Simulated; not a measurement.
# Phonon dispersion of LuAl₂

LuAl₂ (space group Fd3̄m, No. 227), a = 7.673 Å. Frequencies computed with PBEsol by density-functional perturbation theory on 3 × 3 × 3 wavevectors (a plane-wave cutoff of 420 eV and 9 × 9 × 9 k-points), at the computed lattice constants. The density of states beside it is slightly smoothed. Dots mark the points of the path between which the lines are smooth curves.

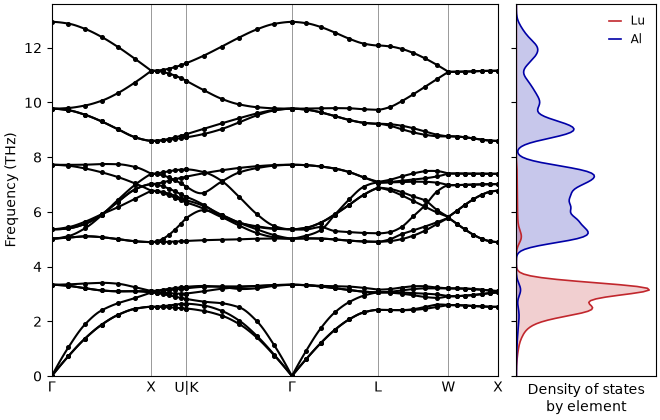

The top of the dispersion is 12.95 THz, reached at Γ. Between 3.41 and 4.90 THz there are no modes; this gap parts the lower 6 branches from the upper 12. Under the gap Lu carries about 95 % of the kinetic energy, over it Al carries nearly 100 %. Along Γ–X, for example, the two lowest branches coincide: they are the transverse acoustic pair, which reaches 2.53 THz at X. At 300 K the thermal energy kT corresponds to 6.25 THz; the harmonic heat capacity then reaches 92 % of the classical 3R per mole of atoms.

The run says nothing on whether this crystal structure is the stable one.

Cost of the run (DFPT phonons and electron-phonon coupling, PBEsol, LuAl2, 6 atoms, k-mesh 9×9×9, cutoff 420 eV, q-mesh 3×3×3, dense mesh 12×12×12): 59 s of wall time on 1 × NVIDIA GB200 with 16 threads of Arm Neoverse V2, shared host.
